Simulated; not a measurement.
# TaNbO: a trial structure relaxed, part 2 of 4

The task: take a trial cell of TaNbO to zero force and stress.

DFT PBE, scalar-relativistic, plane waves, PAW.

### 4 Coarse relaxation

The input, input.yaml:

```yaml
crystal:
  lattice:
    - [3.77730283, 0.0, 0.0]
    - [-1.88865142, 3.27124021, 0.0]
    - [0.0, 0.0, 4.16411305]
  atoms:
    - { symbol: Ta, position: [0.33333333, 0.66666667, 0.5] }
    - { symbol: Nb, position: [0.0, 0.0, 0.5] }
    - { symbol: O, position: [0.66666667, 0.33333333, 0.0] }
basis:
  ecutwfc: 420
kpoints:
  mp_grid: { grid: [6, 6, 4] }
hamiltonian:
  xc: pbe
scf:
  occupations: { method: gaussian, width: 0.1 }
  lower_state_search: "off"
output:
  forces: true
  stress: true
  eigenvalues: true
relax:
  adjacent_minimum: "off"
  f_tol: 0.04
  max_steps: 70
  cell: { stress_tol: 0.4 }
```

The run is started by

```sh
dft run input.yaml --threads 1 --pin off --max-ram 2560MiB --backend cpu --events-out ev --progress --plain --runs-dir out
```

Standard output:

```text
Warning: RAYON_NUM_THREADS=1 ignored (pool sized by the plan → 1); use --threads N
Engine: dft, x86_64-unknown-linux-gnu
Pseudopotentials: kind: paw
Pseudopotential: Ta, paw, valence charge 13, recommended cutoff 420 eV (normal), Ta.paw
Pseudopotential: Nb, paw, valence charge 13, recommended cutoff 420 eV (normal), Nb.paw
Pseudopotential: O, paw, valence charge 6, recommended cutoff 420 eV (normal), O.paw
Functional definition: PBE
  parameter kappa = 0.804
  parameter beta = 0.06672455060314922
  exchange = pbe_x(kappa = kappa, mu = beta*pi^2/3)
  correlation = pbe_c(beta = beta)
Crystal: 3 atoms, lattice volume = 51.454 Å³
Basis set: ecut = 420 eV, 1009 PW (Γ), exchange–correlation on 54×54×60 points (8 copies of the dense FFT grid, shifted against one another)
Bands: 20, of which v1, the nominal top of the filled ones, is band 16 counted from 1 (15 counted from 0)
Symmetry: 12 space group operations
Space group: P-6m2 (ITA 187), of the structure as read, at distance tolerance 3.7e-5 Å
k-points: 21 of 144 (time reversal used)
Non-local potential: Ta, projectors of the file, l = 0: 3, l = 1: 2, l = 2: 2, l = 3: 1
Non-local potential: Nb, projectors of the file, l = 0: 3, l = 1: 2, l = 2: 2, l = 3: 1
Non-local potential: O, projectors of the file, l = 0: 2, l = 1: 2, l = 2: 1
PAW form: soft (Blöchl's): semilocal exchange-correlation on the pseudo side does not see the compensation charge
PAW one-centre angular grid: Ta, 590 points (default); XC on 64 Gauss nodes
PAW one-centre angular grid: Nb, 590 points (default); XC on 64 Gauss nodes
PAW one-centre angular grid: O, 110 points (default); XC on 64 Gauss nodes
Initial density: superposition of atomic densities (neutral atoms: chi_scale 0, normalization atom), corrected by the library's trained network
Initial wavefunctions: pseudopotential atomic-orbital guess
Functional: x = pbe(κ = 0.804, μ = 0.2195149727645171), c = pbe(β = 0.06672455060314922)
SCF iter   1: F=—  HF=-15041.772376 eV  |F-HF|=—  |Δ(HF+E_count)|=         —  Δρ=1.98e-2  dr2=2.43e-1  ethr=1.77e-3  ⟨swp⟩=5.4  Hψ=2008  notcnv=0
preconditioner: auto → Kerker (q_TF=auto, 2.521 Å⁻¹)  [metal: Δε(μ)=0.040 eV  Ē_g=6.146 eV  σ=0.100 eV  W_gap=0.22  n_scr=20 (ndim 8)  ℏωp=20.7 eV  f_vac=0.000  D(μ)=4.84/eV (n_scr^D=58)]
SCF iter   2: F=—  HF=-15041.731858 eV  |F-HF|=—  |Δ(HF+E_count)|=   4.05e-2  Δρ=1.07e-2  dr2=9.02e-2  ethr=7.60e-4  ⟨swp⟩=1.0  Hψ=590  notcnv=0  defer=1
SCF iter   3: F=—  HF=-15041.708314 eV  |F-HF|=—  |Δ(HF+E_count)|=   2.35e-2  Δρ=3.01e-3  dr2=1.25e-2  ethr=2.82e-4  ⟨swp⟩=2.1  Hψ=585  notcnv=0  defer=1
SCF iter   4: F=—  HF=-15041.705227 eV  |F-HF|=—  |Δ(HF+E_count)|=   3.09e-3  Δρ=1.02e-3  dr2=9.71e-4  ethr=3.91e-5  ⟨swp⟩=2.5  Hψ=584  notcnv=0  defer=1
SCF iter   5: F=—  HF=-15041.705260 eV  |F-HF|=—  |Δ(HF+E_count)|=   3.29e-5  Δρ=2.72e-4  dr2=5.22e-5  ethr=3.03e-6  ⟨swp⟩=2.3  Hψ=618  notcnv=0  defer=1
SCF iter   6: F=—  HF=-15041.705277 eV  |F-HF|=—  |Δ(HF+E_count)|=   1.69e-5  Δρ=7.13e-5  dr2=3.75e-6  ethr=1.63e-7  ⟨swp⟩=2.0  Hψ=537  notcnv=0  defer=1
SCF iter   7: F=—  HF=-15041.705279 eV  |F-HF|=—  |Δ(HF+E_count)|=   1.45e-6  Δρ=2.03e-5  dr2=2.24e-7  ethr=1.17e-8  ⟨swp⟩=2.0  Hψ=531  notcnv=0  defer=1
SCF iter   8: F=-15041.705279 eV  HF=-15041.705279 eV  |F-HF|=6.87e-9  |Δ(HF+E_count)|=   8.23e-8  Δρ=4.39e-6  dr2=8.70e-9  ethr=3.13e-10  ⟨swp⟩=4.9  Hψ=1456  notcnv=0
SCF 1 converged in 8 iterations: F = -15041.705279 eV  dr2 = 8.70e-9
relax step   1: F+E_penalty+E_count = -15041.70527872 eV  Δ(F+E_penalty+E_count) = +0.000e0 eV  max|allowed force component| = 2.760e-16 eV/Å  Δτ_max = 0.0000 Å  P = +24.294 GPa  Ω = 51.454 Å³  (8 SCF iters, dr2 threshold 1.00e-7 eV, accepted)
Crystal: 3 atoms, lattice volume = 54.525 Å³
Basis set: ecut = 420 eV, 1081 PW (Γ), exchange–correlation on 54×54×60 points (8 copies of the dense FFT grid, shifted against one another)
Initial density: handed on by an earlier stage of this run
Initial wavefunctions: those handed on with the density
iter 1 solved again at ethr=1.23e-3 eV; its pass at ethr=3.10e-3 eV (dr2=3.93e-1 eV) is discarded
SCF iter   1: F=—  HF=-15043.076735 eV  |F-HF|=—  |Δ(HF+E_count)|=         —  Δρ=1.96e-2  dr2=3.92e-1  ethr=1.23e-3  ⟨swp⟩=1.0  Hψ=2789  notcnv=0
preconditioner: auto → Kerker (q_TF=auto, 2.496 Å⁻¹)  [metal: Δε(μ)=0.021 eV  Ē_g=5.797 eV  σ=0.100 eV  W_gap=0.12  n_scr=20 (ndim 8)  ℏωp=20.1 eV  f_vac=0.000  D(μ)=7.05/eV (n_scr^D=96)]
SCF iter   2: F=—  HF=-15043.039124 eV  |F-HF|=—  |Δ(HF+E_count)|=   3.76e-2  Δρ=9.38e-3  dr2=9.78e-2  ethr=1.23e-3  ⟨swp⟩=1.0  Hψ=420  notcnv=0
SCF iter   3: F=—  HF=-15043.024040 eV  |F-HF|=—  |Δ(HF+E_count)|=   1.51e-2  Δρ=1.87e-3  dr2=4.19e-3  ethr=3.06e-4  ⟨swp⟩=1.0  Hψ=420  notcnv=0
SCF iter   4: F=—  HF=-15043.023396 eV  |F-HF|=—  |Δ(HF+E_count)|=   6.44e-4  Δρ=5.94e-4  dr2=2.43e-4  ethr=1.31e-5  ⟨swp⟩=1.2  Hψ=595  notcnv=0
SCF iter   5: F=—  HF=-15043.023430 eV  |F-HF|=—  |Δ(HF+E_count)|=   3.46e-5  Δρ=1.76e-4  dr2=2.08e-5  ethr=7.58e-7  ⟨swp⟩=2.2  Hψ=566  notcnv=0
SCF iter   6: F=—  HF=-15043.023436 eV  |F-HF|=—  |Δ(HF+E_count)|=   5.69e-6  Δρ=5.40e-5  dr2=2.83e-6  ethr=6.48e-8  ⟨swp⟩=2.2  Hψ=587  notcnv=0
SCF iter   7: F=-15043.023436 eV  HF=-15043.023436 eV  |F-HF|=3.52e-8  |Δ(HF+E_count)|=   4.07e-7  Δρ=1.67e-5  dr2=2.07e-7  ethr=9.37e-10  ⟨swp⟩=3.4  Hψ=1654  notcnv=0
the search or the solves at the SCF's close seem to have found levels that the self-consistency loop had missed (the run counts 1). By its estimate they hold under 1e-12 electrons; where the run keeps them, the occupations were computed again with them
SCF 2 converged in 7 iterations: F = -15043.023436 eV  dr2 = 2.07e-7
relax step   2: F+E_penalty+E_count = -15043.02343631 eV  Δ(F+E_penalty+E_count) = -1.318e0 eV  max|allowed force component| = 2.637e-16 eV/Å  Δτ_max = 0.0000 Å  P = +10.027 GPa  Ω = 54.525 Å³  energy of the carried Pulay correction = -5.093e-3 eV  (7 SCF iters, dr2 threshold 3.00e-7 eV, accepted)
Crystal: 3 atoms, lattice volume = 54.743 Å³
Basis set: ecut = 420 eV, 1105 PW (Γ), exchange–correlation on 54×54×60 points (8 copies of the dense FFT grid, shifted against one another)
iter 1 solved again at ethr=3.15e-4 eV; its pass at ethr=3.10e-3 eV (dr2=1.01e-1 eV) is discarded
SCF iter   1: F=—  HF=-15043.798085 eV  |F-HF|=—  |Δ(HF+E_count)|=         —  Δρ=1.06e-2  dr2=1.02e-1  ethr=3.15e-4  ⟨swp⟩=1.0  Hψ=2716  notcnv=0
preconditioner: auto → Kerker (q_TF=auto, 2.495 Å⁻¹)  [metal: Δε(μ)=0.017 eV  Ē_g=5.634 eV  σ=0.100 eV  W_gap=0.09  n_scr=20 (ndim 8)  ℏωp=20.1 eV  f_vac=0.000  D(μ)=5.68/eV (n_scr^D=70)]
SCF iter   2: F=—  HF=-15043.780515 eV  |F-HF|=—  |Δ(HF+E_count)|=   1.76e-2  Δρ=5.57e-3  dr2=3.20e-2  ethr=3.15e-4  ⟨swp⟩=1.0  Hψ=420  notcnv=0
SCF iter   3: F=—  HF=-15043.772587 eV  |F-HF|=—  |Δ(HF+E_count)|=   7.93e-3  Δρ=1.22e-3  dr2=1.30e-3  ethr=9.99e-5  ⟨swp⟩=2.2  Hψ=542  notcnv=0
SCF iter   4: F=—  HF=-15043.772396 eV  |F-HF|=—  |Δ(HF+E_count)|=   1.90e-4  Δρ=3.99e-4  dr2=1.42e-4  ethr=4.06e-6  ⟨swp⟩=2.1  Hψ=635  notcnv=0
SCF iter   5: F=—  HF=-15043.772397 eV  |F-HF|=—  |Δ(HF+E_count)|=   3.04e-7  Δρ=1.18e-4  dr2=7.35e-6  ethr=4.45e-7  ⟨swp⟩=2.5  Hψ=597  notcnv=0
SCF iter   6: F=—  HF=-15043.772400 eV  |F-HF|=—  |Δ(HF+E_count)|=   3.44e-6  Δρ=3.18e-5  dr2=6.33e-7  ethr=2.30e-8  ⟨swp⟩=2.0  Hψ=562  notcnv=0
SCF iter   7: F=-15043.772400 eV  HF=-15043.772400 eV  |F-HF|=8.04e-9  |Δ(HF+E_count)|=   2.07e-7  Δρ=8.40e-6  dr2=3.56e-8  ethr=9.37e-10  ⟨swp⟩=5.0  Hψ=1660  notcnv=0
SCF 3 converged in 7 iterations: F = -15043.772400 eV  dr2 = 3.56e-8
relax step   3: F+E_penalty+E_count = -15043.77240042 eV  Δ(F+E_penalty+E_count) = -7.490e-1 eV  max|allowed force component| = 2.668e-16 eV/Å  Δτ_max = 0.0000 Å  P = +3.984 GPa  Ω = 54.743 Å³  energy of the carried Pulay correction = -5.227e-3 eV  (7 SCF iters, dr2 threshold 3.00e-7 eV, accepted)
[... from here on, the SCF cycles and remarks between the steps are left out ...]
relax step   4: F+E_penalty+E_count = -15044.35182350 eV  Δ(F+E_penalty+E_count) = -5.794e-1 eV  max|allowed force component| = 1.573e-16 eV/Å  Δτ_max = 0.0000 Å  P = +1.049 GPa  Ω = 53.826 Å³  energy of the carried Pulay correction = -3.470e-3 eV  (6 SCF iters, dr2 threshold 3.00e-7 eV, accepted)
relax step   5: F+E_penalty+E_count = -15044.90994900 eV  Δ(F+E_penalty+E_count) = -5.581e-1 eV  max|allowed force component| = 3.115e-16 eV/Å  Δτ_max = 0.0000 Å  P = -0.740 GPa  Ω = 52.318 Å³  energy of the carried Pulay correction = -6.706e-4 eV  (6 SCF iters, dr2 threshold 3.00e-7 eV, accepted)
relax step   6: F+E_penalty+E_count = -15045.51770282 eV  Δ(F+E_penalty+E_count) = -6.078e-1 eV  max|allowed force component| = 1.141e-16 eV/Å  Δτ_max = 0.0000 Å  P = -1.600 GPa  Ω = 50.412 Å³  energy of the carried Pulay correction = +2.916e-3 eV  (6 SCF iters, dr2 threshold 3.00e-7 eV, accepted)
relax step   7: F+E_penalty+E_count = -15046.04342255 eV  Δ(F+E_penalty+E_count) = -5.257e-1 eV  max|allowed force component| = 1.789e-16 eV/Å  Δτ_max = 0.0000 Å  P = -0.479 GPa  Ω = 48.233 Å³  energy of the carried Pulay correction = +7.144e-3 eV  (6 SCF iters, dr2 threshold 3.00e-7 eV, accepted)
relax step   8: F+E_penalty+E_count = -15046.26476485 eV  Δ(F+E_penalty+E_count) = -2.213e-1 eV  max|allowed force component| = 5.860e-17 eV/Å  Δτ_max = 0.0000 Å  P = +3.558 GPa  Ω = 46.017 Å³  energy of the carried Pulay correction = +1.162e-2 eV  (6 SCF iters, dr2 threshold 3.00e-7 eV, accepted)
relax step   9: F+E_penalty+E_count = -15046.27307139 eV  Δ(F+E_penalty+E_count) = -8.307e-3 eV  max|allowed force component| = 8.481e-17 eV/Å  Δτ_max = 0.0000 Å  P = -1.040 GPa  Ω = 47.424 Å³  energy of the carried Pulay correction = +8.898e-3 eV  (6 SCF iters, dr2 threshold 3.00e-7 eV, accepted)
relax step  10: F+E_penalty+E_count = -15046.27542050 eV  Δ(F+E_penalty+E_count) = -2.349e-3 eV  max|allowed force component| = 4.009e-17 eV/Å  Δτ_max = 0.0000 Å  P = -0.052 GPa  Ω = 47.132 Å³  energy of the carried Pulay correction = +9.449e-3 eV  (6 SCF iters, dr2 threshold 3.00e-7 eV, accepted)
relax step  11: F+E_penalty+E_count = -15046.36699123 eV  Δ(F+E_penalty+E_count) = -9.157e-2 eV  max|allowed force component| = 4.626e-17 eV/Å  Δτ_max = 0.0000 Å  P = +1.953 GPa  Ω = 47.132 Å³  stress off target by 3.03e0 GPa  SCF on the basis re-selected at this cell (its energy is not comparable with the rows above)  (6 SCF iters)
relax step  12: F+E_penalty+E_count = -15046.37283420 eV  Δ(F+E_penalty+E_count) = -5.843e-3 eV  max|allowed force component| = 1.126e-16 eV/Å  Δτ_max = 0.0000 Å  P = +0.257 GPa  Ω = 47.713 Å³  energy of the carried Pulay correction = -1.022e-3 eV  (6 SCF iters, dr2 threshold 3.00e-7 eV, accepted)
relax step  13: F+E_penalty+E_count = -15046.37408888 eV  Δ(F+E_penalty+E_count) = -1.255e-3 eV  max|allowed force component| = 1.264e-16 eV/Å  Δτ_max = 0.0000 Å  P = +0.297 GPa  Ω = 47.713 Å³  stress off target by 4.30e-1 GPa  SCF on the basis re-selected at this cell (its energy is not comparable with the rows above)  (6 SCF iters)
relax step  14: F+E_penalty+E_count = -15046.37404415 eV  Δ(F+E_penalty+E_count) = +4.473e-5 eV  max|allowed force component| = 1.002e-16 eV/Å  Δτ_max = 0.0000 Å  P = +0.001 GPa  Ω = 47.821 Å³  energy of the carried Pulay correction = -1.911e-4 eV  (6 SCF iters, dr2 threshold 3.00e-7 eV, accepted)
iter 1 solved again at ethr=3.48e-8 eV; its pass at ethr=3.10e-3 eV (dr2=1.11e-5 eV) is discarded
SCF iter   1: F=—  HF=-15046.374277 eV  |F-HF|=—  |Δ(HF+E_count)|=         —  Δρ=1.08e-4  dr2=1.47e-7  ethr=3.48e-8  ⟨swp⟩=3.4  Hψ=3004  notcnv=0
preconditioner: auto → none  [metal: Δε(μ)=0.029 eV  Ē_g=5.844 eV  σ=0.100 eV  W_gap=0.16  n_scr=8 (ndim 8)  ℏωp=21.5 eV  f_vac=0.000  D(μ)=5.38/eV (n_scr^D=70)]
SCF iter   2: F=—  HF=-15046.374281 eV  |F-HF|=—  |Δ(HF+E_count)|=   3.90e-6  Δρ=5.40e-5  dr2=3.15e-8  ethr=4.60e-10  ⟨swp⟩=2.0  Hψ=569  notcnv=0
iter 3 did not close the SCF: its close was put off for the readings that it lacked (scf_convergence_deferred on its scf_iter line)
SCF iter   3: F=-15046.374287 eV  HF=-15046.374287 eV  |F-HF|=2.48e-8  |Δ(HF+E_count)|=   5.80e-6  Δρ=3.88e-6  dr2=1.13e-9  ethr=9.84e-11  ⟨swp⟩=1.7  Hψ=486  notcnv=0
iter 4 did not close the SCF: its close was put off for the readings that it lacked (scf_convergence_deferred on its scf_iter line)
SCF iter   4: F=-15046.374287 eV  HF=-15046.374287 eV  |F-HF|=6.55e-11  |Δ(HF+E_count)|=   2.54e-8  Δρ=2.99e-7  dr2=1.58e-11  ethr=3.53e-12  ⟨swp⟩=2.2  Hψ=564  notcnv=0
iter 5 did not close the SCF: its close was put off for the readings that it lacked (scf_convergence_deferred on its scf_iter line)
SCF iter   5: F=-15046.374287 eV  HF=-15046.374287 eV  |F-HF|=1.82e-12  |Δ(HF+E_count)|=  6.91e-11  Δρ=1.06e-7  dr2=3.79e-12  ethr=1.00e-12  ⟨swp⟩=1.0  Hψ=420  notcnv=0
iter 6 did not close the SCF: its close was put off for the readings that it lacked (scf_convergence_deferred on its scf_iter line)
SCF iter   6: F=-15046.374287 eV  HF=-15046.374287 eV  |F-HF|=3.64e-12  |Δ(HF+E_count)|=  7.28e-12  Δρ=1.54e-8  dr2=8.59e-14  ethr=1.00e-12  ⟨swp⟩=1.0  Hψ=420  notcnv=0
SCF iter   7: F=-15046.374287 eV  HF=-15046.374287 eV  |F-HF|=9.09e-12  |Δ(HF+E_count)|=  1.09e-11  Δρ=2.16e-9  dr2=8.61e-16  ethr=1.00e-12  ⟨swp⟩=1.0  Hψ=924  notcnv=0
SCF 15 converged in 7 iterations: F = -15046.374287 eV  dr2 = 8.61e-16
relax step  15: F+E_penalty+E_count = -15046.37428720 eV  Δ(F+E_penalty+E_count) = -2.430e-4 eV  max|allowed force component| = 4.934e-17 eV/Å  Δτ_max = 0.0000 Å  P = +0.004 GPa  Ω = 47.821 Å³  stress off target by 1.16e-2 GPa  SCF on the basis re-selected at this cell (its energy is not comparable with the rows above)  (7 SCF iters)
basis re-selected at this cell: Δ(F+E_penalty+E_count) = -2.430e-4 eV, ΔP = +0.003 GPa vs the last step (what re-selecting the basis moved, of the pressure what is left beyond the Pulay correction that the steps carried, after the strain that the cell walked since its last selection, with what the two solves' SCF thresholds leave and, on support functions, any second-order correction that the steps lacked; it is no measure of the basis error at this ecutwfc). This SCF's stress stands 1.16e-2 GPa from its target on what of the cell is left free (relax.cell.stress_tol is 4.00e-1 GPa) and its largest allowed force component is 4.93e-17 eV/Å (relax.f_tol is 4.00e-2 eV/Å): within both
SCF converged after 7 iterations
Free energy (F): -15046.374287 eV
Harris-Foulkes:  -15046.374287 eV  (|F-HF|=9.09e-12)
Internal energy: -15046.347370 eV  (E = F + TS)
E sigma→0 (E₀):  -15046.360828 eV
Entropy (-TS):   -0.026918 eV (-8.973 meV/atom)
Fermi energy:    14.588928 eV
--- Per-component energies (eV) ---
  E_band       = -231.742839
  E_kinetic    = 931.007494
  E_local      = -1694.494903  (includes V_loc(G=0)·N_el)
  E_nonlocal   = 187.273242
  E_hartree    = 553.393553
  E_xc         = -464.813670
  E_vxc        = -507.228071  (∫ρ·V_xc dr)
  E_paw        = -11627.313966  (= ΣΔE_a)
  E_vpaw       = -255.090090  (= ΣTr[D̂ρ^β])
  E_aug_tail   = 0.002382  (compensation charges beyond the density's cutoff)
  E_ewald      = -2931.401502
  E_smearing   = -0.026918  (= −TS)
  E_closure    = -0.000000  (closes the sum)
  Σ components = -15046.374287   (vs F -15046.374287, Δ=0.00e0)
--- Forces (eV/Å), atoms counted from 1 ---
  atom   1  Ta    -0.00000000     0.00000000     0.00000000
  atom   2  Nb     0.00000000    -0.00000000    -0.00000000
  atom   3  O      0.00000000     0.00000000    -0.00000000
  max |Σ_I F_I| component: 7.40e-17 eV/Å
--- Stress (GPa, compression-positive) ---
        0.011621       0.000000      -0.000000
        0.000000       0.011621      -0.000000
       -0.000000      -0.000000      -0.009908
  P = ⅓ Tr σ = 0.0044 GPa (0.044 kbar)
--- Band table (eV; the first three rows and the last of 21) ---
  k-point 0: bands = ["-52.9560", "-39.7927", "-19.6806", "-19.6806", "-19.0930", "-15.8167", "-15.8167", "-15.4164", "-2.9913", "10.1541", "10.4413", "10.4413", "12.3355", "13.4920", "13.6495", "14.9646", "14.9646", "16.6869", "16.6869", "17.0893"]
  k-point 1: bands = ["-52.9238", "-39.7273", "-19.6245", "-19.6245", "-19.5806", "-15.9683", "-15.7562", "-15.7562", "-2.6988", "10.5968", "10.8242", "10.8242", "13.0618", "13.4076", "13.4076", "14.4243", "15.8465", "15.8465", "16.5269", "16.5269"]
  k-point 2: bands = ["-52.8913", "-39.6608", "-20.0379", "-19.5676", "-19.5676", "-16.4848", "-15.6949", "-15.6949", "-2.3851", "9.5768", "11.2739", "11.2739", "11.9617", "11.9617", "15.0665", "15.6075", "15.6075", "16.1150", "16.1150", "16.7564"]
  k-point 20: bands = ["-52.8903", "-39.6689", "-20.0246", "-19.6272", "-19.4441", "-16.5013", "-15.8315", "-15.6034", "-2.4337", "10.1403", "10.5119", "10.5332", "11.5900", "14.0719", "14.1012", "14.6275", "15.1827", "15.3376", "17.6452", "18.5257"]
--- Relaxed structure (12 steps of the walk, 12 accepted, 3 SCFs on fresh bases) ---
  F+E_penalty+E_count = -15046.37428720 eV   max|allowed force component| = 4.934e-17 eV/Å   (the final SCF, on the basis selected at the relaxed cell)
  cell:  # Å, volume = 47.8207 Å³
    - [4.437081616447253, 3.3909780472131024e-9, 0.0]
    - [-2.2185408111603, 3.842625396812753, 0.0]
    - [0.0, 0.0, 2.8047246654347244]
  atoms:
    - { symbol: Ta, position: [0.33333333333333326, 0.6666666666666665, 0.5000000000000001] }
    - { symbol: Nb, position: [-3.855248777888701e-34, -4.906217572660309e-34, 0.5000000000000001] }
    - { symbol: O, position: [0.6666666666666666, 0.33333333333333326, 0.0] }
```

Run time: 33 s. Hardware: 1 thread of Intel Xeon at 2.70GHz, shared host; peak memory 0.37 GiB.

Relaxation path:

| step | energy from step 1 (eV/cell) | largest force component (eV/Å) | pressure (GPa) | volume (Å³) |
| --- | --- | --- | --- | --- |
| 1 | 0.0000 | 0.0000 | 24.29 | 51.45 |
| 2 | -1.3182 | 0.0000 | 10.03 | 54.53 |
| 3 | -2.0671 | 0.0000 | 3.98 | 54.74 |
| 4 | -2.6465 | 0.0000 | 1.05 | 53.83 |
| 5 | -3.2047 | 0.0000 | -0.74 | 52.32 |
| 6 | -3.8124 | 0.0000 | -1.60 | 50.41 |
| 7 | -4.3381 | 0.0000 | -0.48 | 48.23 |
| 8 | -4.5595 | 0.0000 | 3.56 | 46.02 |
| 9 | -4.5678 | 0.0000 | -1.04 | 47.42 |
| 10 | -4.5701 | 0.0000 | -0.05 | 47.13 |
| 11 | -4.6617 | 0.0000 | 1.95 | 47.13 |
| 12 | -4.6676 | 0.0000 | 0.26 | 47.71 |
| 13 | -4.6688 | 0.0000 | 0.30 | 47.71 |
| 14 | -4.6688 | 0.0000 | 0.00 | 47.82 |
| 15 | -4.6690 | 0.0000 | 0.00 | 47.82 |

Step 1 is the start. Steps 11, 13, 15 each repeat the geometry before them on a plane-wave basis chosen anew, so the energy can jump there without any move.

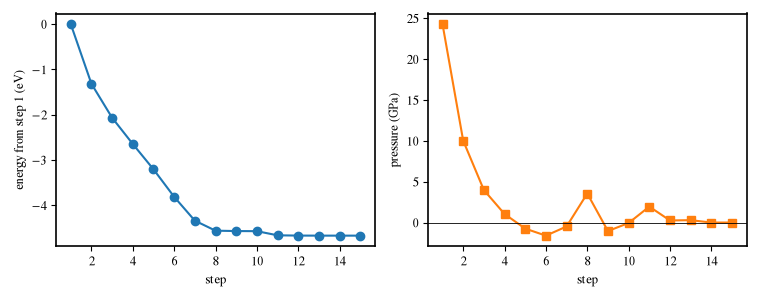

Energy and pressure along the relaxation.

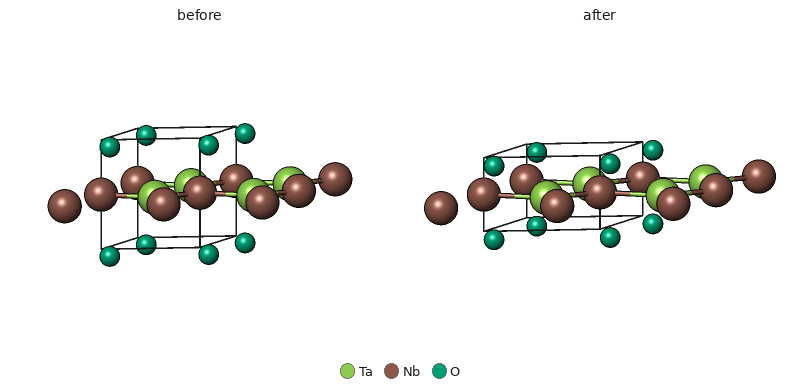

The structure before (left) and after (right) the relaxation, drawn at the same scale.

|  | before | after | change |
| --- | --- | --- | --- |
| a (Å) | 3.777 | 4.437 | +17.5 % |
| b (Å) | 3.777 | 4.437 | +17.5 % |
| c (Å) | 4.164 | 2.805 | -32.6 % |
| volume (Å³/atom) | 17.15 | 15.94 | -7.1 % |
| shortest distance (Å) | 2.181 | 2.562 | +17.5 % |
| space group (0.01 Å) | P-6m2 | P-6m2 | same |

The run keeps the 12 symmetry operations of the start, so it could not have lowered the symmetry.

(Part 2 of 4 ends here.)
